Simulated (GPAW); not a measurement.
# Monolayer T-PtS2: surface electronic structure, part 3 of 3

Aim: the bands that angle-resolved photoemission would see on monolayer T-PtS2, and the vacuum level. Spin–orbit coupling is left out of the bands unless a step names it.

GPAW 26.7.0; DFT, PBEsol, PAW datasets of GPAW, plane waves, scalar-relativistic.

So far, gap on the k-mesh (eV): step 2 (relaxing the atoms) 2.03; step 3 (bands by layer) 1.75.

## Step 4: Other settings: kpts = [16, 16, 1]

This step: DFT, PBEsol, PAW datasets of GPAW, plane waves, scalar-relativistic; changed: kpts = [16, 16, 1] (GPAW 26.7.0).

Some settings are changed to see whether the read-outs move.

The input, run.py:

```python
import json
import numpy as np
from ase import Atoms
from ase.parallel import paropen
from gpaw import GPAW, PW, FermiDirac, Mixer, MixerDif, setup_paths

setup_paths.insert(0, '.')
atoms = Atoms(['S', 'Pt', 'S'],
              cell=[[3.5432, 0.0, 0.0], [-1.7716, 3.068501, 0.0], [0.0, 0.0, 17.287615]],
              scaled_positions=[[0.333332, 0.666664, 0.570183], [-0.0, -0.0, 0.5], [0.666668, 0.333336, 0.429817]],
              pbc=(True, True, True))
params = dict(mode=PW(420),
              xc='PBEsol',
              kpts={'size': (16, 16, 1), 'gamma': True},
              occupations=FermiDirac(0.02),
              nbands=-8,
              maxiter=200,
              txt='gs.txt',
              mixer=Mixer(0.05, 8, 80))
atoms.calc = calc = GPAW(**params)
atoms.get_potential_energy()
ef = calc.get_fermi_level()
nk, ns = len(calc.get_ibz_k_points()), calc.get_number_of_spins()
out = dict(free=atoms.get_potential_energy(force_consistent=True), ef=ef, nel=calc.get_number_of_electrons(), cell=atoms.cell[:], frac=atoms.get_scaled_positions(wrap=False),
           eig=[[calc.get_eigenvalues(k, s) for k in range(nk)] for s in range(ns)], forces=atoms.get_forces(apply_constraint=False))
out['v'] = calc.get_electrostatic_potential().mean(axis=(0, 1))
dos = calc.dos(shift_fermi_level=False)
e = ef + np.arange(-30, 12, 0.05)
out['e'], out['dos'] = e - ef, dos.raw_dos(e, width=0.12)
with paropen('out.json', 'w') as f:
    json.dump(out, f, default=lambda a: a.tolist())
```

Command:

```
$ gpaw-setup -f PBEsol S > setup.log
$ gpaw-setup -f PBEsol Pt > setup.log
$ OMP_NUM_THREADS=1 mpirun -n 4 gpaw python run.py > run.log
```

The program printed:

```text
__  _  _
 | _ |_)|_||  |
 |__||  | ||/\| - 26.7.0

units:  Angstrom and eV
cores:  4
OpenMP: True

Versions:

Paths:

Git-hashes:

OMP_NUM_THREADS: 1

Environment variables:
  GPAW_CPUPY:          False
  GPAW_DEBUG:          False
  GPAW_MPI_BACKEND:    cgpaw
  GPAW_MPI_OPTIONS:    None
  GPAW_NO_C_EXTENSION: False
  GPAW_NO_GPU_MPI:     False
  GPAW_TRACE:          False
  GPAW_USE_GPUS:       False

Input parameters:
  mode=PW(ecut=420.0),
  kpts=MonkhorstPack(size=(16, 16, 1), gamma=True),
  maxiter=200,
  mixer=Pulay(name='pulay', nmaxold=8, beta=0.05, weight=80, sigma=0.015, g_ss=None),
  nbands=-8,
  occupations=Occupations(name='fermi-dirac', width=0.02, fixmagmom=False),
  xc=XC(name='PBEsol')

Diagonalizing LCAO Hamiltonian
Converting LCAO to pw mode

         S

       Pt
            S

Atoms  # Å, Bohr magnetons
|   | symbol |        x |        y |        z |    initial magnetic moments |
|---|--------|----------|----------|----------|-----------------------------|
| 0 |      S | 0.000000 | 2.045659 | 9.857104 | ( 0.0000,  0.0000,  0.0000) |
| 1 |     Pt | 0.000000 | 0.000000 | 8.643807 | ( 0.0000,  0.0000,  0.0000) |
| 2 |      S | 1.771600 | 1.022842 | 7.430511 | ( 0.0000,  0.0000,  0.0000) |

Unit cell  # Å
| periodic |         x |        y |         z |   lengths |     angles |
|----------|-----------|----------|-----------|-----------|------------|
|      yes |  3.543200 | 0.000000 |  0.000000 |  3.543200 |  90.000000 |
|      yes | -1.771600 | 3.068501 |  0.000000 |  3.543200 |  90.000000 |
|      yes |  0.000000 | 0.000000 | 17.287615 | 17.287615 | 120.000002 |

Number of symmetries: 4
Symmetry operations  # r_c * U_cc + t_c -> r_c
|   | kind |            matrix            |
|---|------|------------------------------|
| 0 |  E   |  1, 0, 0,  0, 1, 0,  0, 0, 1 |
| 1 |  C2  |  1, 0, 0, -1,-1, 0,  0, 0,-1 |
| 2 |  σ   | -1, 0, 0,  1, 1, 0,  0, 0, 1 |
| 3 |  i   | -1, 0, 0,  0,-1, 0,  0, 0,-1 |

BZ-sampling:
  Number of BZ points: 256
  Number of IBZ points: 73

  Monkhorst-Pack size: [16, 16, 1]
  Monkhorst-Pack shift: [0.03125, 0.03125, 0.0]

K-points  # in reciprocal-cell coordinates
|     |                                coordinates |     weight |
|-----|--------------------------------------------|------------|
|   0 | (  0.00000000,   0.00000000,   0.00000000) | 0.00390625 |
|   1 | (  0.00000000,   0.06250000,   0.00000000) | 0.00781250 |
|   2 | (  0.00000000,   0.12500000,   0.00000000) | 0.00781250 |
|   3 | (  0.00000000,   0.18750000,   0.00000000) | 0.00781250 |
|   4 | (  0.00000000,   0.25000000,   0.00000000) | 0.00781250 |
|   5 | (  0.00000000,   0.31250000,   0.00000000) | 0.00781250 |
|   6 | (  0.00000000,   0.37500000,   0.00000000) | 0.00781250 |
|   7 | (  0.00000000,   0.43750000,   0.00000000) | 0.00781250 |
|   8 | (  0.00000000,   0.50000000,   0.00000000) | 0.00390625 |
|   9 | (  0.06250000,   0.00000000,   0.00000000) | 0.01562500 |
| ... |                                            |            |
|  72 | (  0.50000000,   0.50000000,   0.00000000) | 0.00781250 |

Plane wave coefficients: 3710
Cutoff: 420.0 eV

Spin-components: 1 (collinear spins)
Bands:           22
Projectors:      16
Spin-degeneracy: 2
Datatype:        complex128

  Storage: CPU
  Wave functions: 93_507_744 bytes (23_376_936 per core)
  Projectors: 97_758_096 bytes (24_439_524 per core)

Parallelization:
  kpt:    4
  domain: 1
  band:   1

Density:
  Valence electrons: 28.0
  Components: 1
  Grid points: [18 18 84]
  Charge: 0.0  # |e|

Potential:
  Grid points: [18 18 84]

species:
  S:
    name:    Sulfur
    Z:       16.0
    valence: 6
    core:    10
    charge:  0.0  # [|e|]
    compensation charges:
      type: gauss
      rc: 0.24  # [Å]
      lmax: 2
    cutoffs:
      filter: 1.77  # [Å]
      core: 1.66  # [Å]
    projectors
    | kind |    occ | energy [eV] | rcut [Å] |
    |------|--------|-------------|----------|
    |   3s |  2.000 |     -17.192 |    0.974 |
    |   3p |  4.000 |      -6.978 |    0.979 |
    |    s |        |      10.020 |    0.974 |
    |    p |        |      20.234 |    0.979 |
    |    d |        |       0.000 |    0.900 |

    Using partial waves for S as LCAO basis

  Pt:
    name:    Platinum
    Z:       78.0
    valence: 16
    core:    62
    charge:  0.0  # [|e|]
    compensation charges:
      type: gauss
      rc: 0.41  # [Å]
      lmax: 2
    cutoffs:
      filter: 2.26  # [Å]
      core: 2.26  # [Å]
    projectors
    | kind |    occ | energy [eV] | rcut [Å] |
    |------|--------|-------------|----------|
    |   6s |  1.000 |      -5.666 |    1.307 |
    |   5p |  6.000 |     -56.073 |    1.371 |
    |   6p |  0.000 |      -0.783 |    1.371 |
    |   5d |  9.000 |      -6.179 |    1.307 |
    |    s |        |      21.545 |    1.307 |
    |    d |        |      21.032 |    1.307 |

    Using partial waves for Pt as LCAO basis

Reference energy: -521915.989661  # eV

eigensolver:
  PPCG
  Converge bands: occupied
  niter=2

density mixing:
  Pulay-Mixer
  Linear mixing parameters: 0.05
  Old densities: 8
  Fourier metric: weight=80, sigma=0.015

occupation numbers:
  Fermi-Dirac:
    width: 0.0200  # eV

poisson solver:
  ecut: 3360.0  # eV

xc functional:
  name: PBEsol with 2 nearest neighbor stencil

Initialization done in: 1.521 s

convergence criteria:
- Maximum [total energy] change in last 3 cyles: 0.0005 eV / valence electron
- Maximum integral of absolute [dens]ity change: 0.0001 electrons / valence electron
- Maximum integral of absolute [eigenst]ate change: 4e-08 eV^2 / valence electron
maximum number of iterations: 200

SCF iterations
|iter     |     time |      energy | eigst |  dens |
|---------|----------|-------------|-------|-------|
|iter:   1|       0s |  -18.657549 | +0.32 |       |
|iter:   2|       1s |  -18.142299 | -1.23 | -1.06 |
|iter:   3|       2s |  -17.267544 | -0.97 | -1.13 |
|iter:   4|       3s |  -17.220633 | -2.34 | -1.46 |
|iter:   5|       3s |  -17.159073 | -2.52 | -1.52 |
|iter:   6|       4s |  -17.159347 | -2.48 | -1.97 |
|iter:   7|       5s |  -17.145300 | -2.92 | -2.05 |
|iter:   8|       6s |  -17.145411 | -4.25 | -2.87 |
|iter:   9|       7s |  -17.145461c| -4.53 | -3.01 |
|iter:  10|       8s |  -17.145470c| -5.31 | -3.55 |
|iter:  11|       9s |  -17.145496c| -5.25 | -3.60 |
|iter:  12|      10s |  -17.145497c| -6.05 | -4.04c|
|iter:  13|      11s |  -17.145496c| -6.74 | -4.36c|
|iter:  14|      12s |  -17.145498c| -6.28 | -4.34c|
|iter:  15|      13s |  -17.145498c| -7.11 | -5.24c|
|iter:  16|      14s |  -17.145498c| -7.51c| -5.32c|

Converged in 16 steps
SCF loop duration: 14.757 s (0.922 s/step)
Energy contributions relative to reference atoms: (reference = -521915.989661)

Energy contributions:
  Kinetic:          -1.514178
  Coulomb:          -1.565227
  Zero:             -0.430800
  External:          0.000000
  Xc:              -13.635294
  Entropy:          -0.000000
  Spinorbit:         0.000000
  ----------------------------
  Free energy:     -17.145498
  Extrapolated:    -17.145498

dipole moment: (-6.148455, -10.649435, 0.000006)  # |e|*Ang

Fermi level: -1.668
Eigenvalues  # (at kpt = [0.000, 0.000, 0.000])
| band index |      eig [eV] | occ [0-2] |
|------------|---------------|-----------|
|          0 |       -55.560 |     2.000 |
|        ... |               |           |
|          6 |        -8.369 |     2.000 |
|          7 |        -7.946 |     2.000 |
|          8 |        -5.625 |     2.000 |
|          9 |        -5.624 |     2.000 |
|         10 |        -3.394 |     2.000 |
|         11 |        -3.314 |     2.000 |
|         12 |        -2.888 |     2.000 |
|         13 |        -2.888 |     2.000 |
|         14 |         0.679 |     0.000 |
|         15 |         0.679 |     0.000 |
|         16 |         2.883 |     0.000 |
|         17 |         3.105 |     0.000 |
|         18 |         3.705 |     0.000 |
|         19 |         3.973 |     0.000 |
|         20 |         5.266 |     0.000 |
|         21 |         5.764 |     0.000 |

Gap: 1.769 eV
Transition (v -> c):
  (s=0, k=30, n=13, [0.19, 0.19, 0.00]) -> (s=0, k=36, n=14, [0.25, 0.00, 0.00])
Direct/indirect transitions are different
Direct gap: 1.910 eV
Transition at: (s=0, k=36, n=13, [0.25, 0.00, 0.00])

Forces  # eV/Ang
|       x |        y |        z |
|---------|----------|----------|
| 0.00000 | -0.00002 |  0.00767 |  # S    0
| 0.00000 |  0.00000 |  0.00000 |  # Pt   1
| 0.00000 |  0.00002 | -0.00767 |  # S    2

Force computation time: 0.058  # s
```

Run time: 18 s. Hardware: 4 MPI ranks of AMD EPYC 9R45, shared host; 70 s of CPU time.

This step gave:

```yaml
fermi_energy: -1.668 eV
gap_on_the_k_mesh: 1.769 eV
ionisation_potential_upper_face: 6.368 eV
ionisation_potential_lower_face: 6.368 eV
```

The DOS has structure finer than the step of the table below, so its rows give means over 1 eV, whole bins alone (the curve runs from -15.4 to 7.4 eV). Peaks (eV: height): -12.1: 6.81, -5.6: 4.55, -5.3: 6.3, -3.7: 4.88, -2.2: 7.13, -0.2: 4.81, 2.7: 4.12.

DOS against E, zero at the valence-band maximum; means over each step:

| E (eV) | DOS (states/eV/cell) |
| --- | --- |
| -14 | 0.422 |
| -13 | 1.03 |
| -12 | 2.55 |
| -11 | 0 |
| -10 | 0 |
| -9 | 0 |
| -8 | 0 |
| -7 | 0.0558 |
| -6 | 2.08 |
| -5 | 3.38 |
| -4 | 3.01 |
| -3 | 1.53 |
| -2 | 2.98 |
| -1 | 2.70 |
| 0 | 2.26 |
| 1 | 1.0e-4 |
| 2 | 1.99 |
| 3 | 2.01 |
| 4 | 2.5e-4 |
| 5 | 0.0465 |
| 6 | 1.56 |

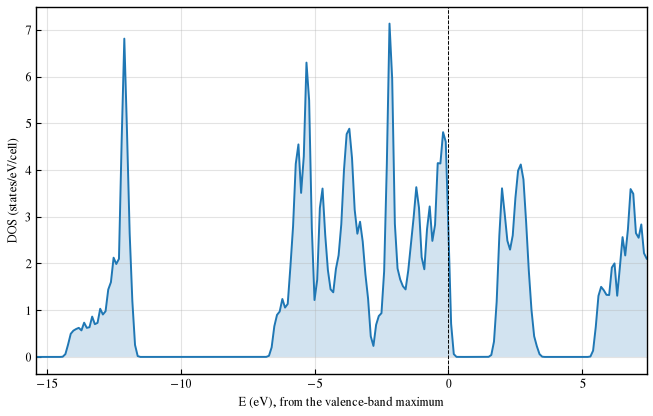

DOS against E.

Side by side:

| quantity | this run | base run | difference |
| --- | --- | --- | --- |
| ionisation potential, upper face (eV) | 6.3676 | 6.3504 | 0.0172 |
| gap on the k-mesh (eV) | 1.7694 | 1.7522 | 0.0172 |

The ionisation potential, upper vacuum level less the lowest empty level (Kohn–Sham affinity) and gap on the k-mesh move by 0.02 eV at most against the base run, so this change doesn't matter for them.

## Step 5: Results

```
ionisation potential          : 6.35 eV
electron affinity (Kohn–Sham) : 4.60 eV
```

In words: The valence top of monolayer T-PtS2 lies 6.35 eV below the vacuum and the lowest empty level 4.60 eV. The gap on the path is indirect, from a point between K and Γ to a point between Γ and M. The in-plane lattice is the parent's, not this functional's own, and band edges are sensitive to such strain. Spin–orbit coupling is left out, which matters for the heavy atoms here. The affinity uses the Kohn–Sham gap, which is too small, so the true affinity is lower and the true ionisation potential usually higher.

[Logs are printed without paths, hosts, clocks, repeated set-up lines and the standing remarks that a program may print on its own settings, such as how far it seeks lower states.]

[Hosts, paths, dates, database ids (printed as entryN), source tags and the programs' standing remarks are cut or masked in the printed files.]

[Maps of the electrostatic potential energy from the unnamed code leave out the sawtooth potential of an applied field or a dipole correction, so their vacuum need not be flat; work functions include it.]
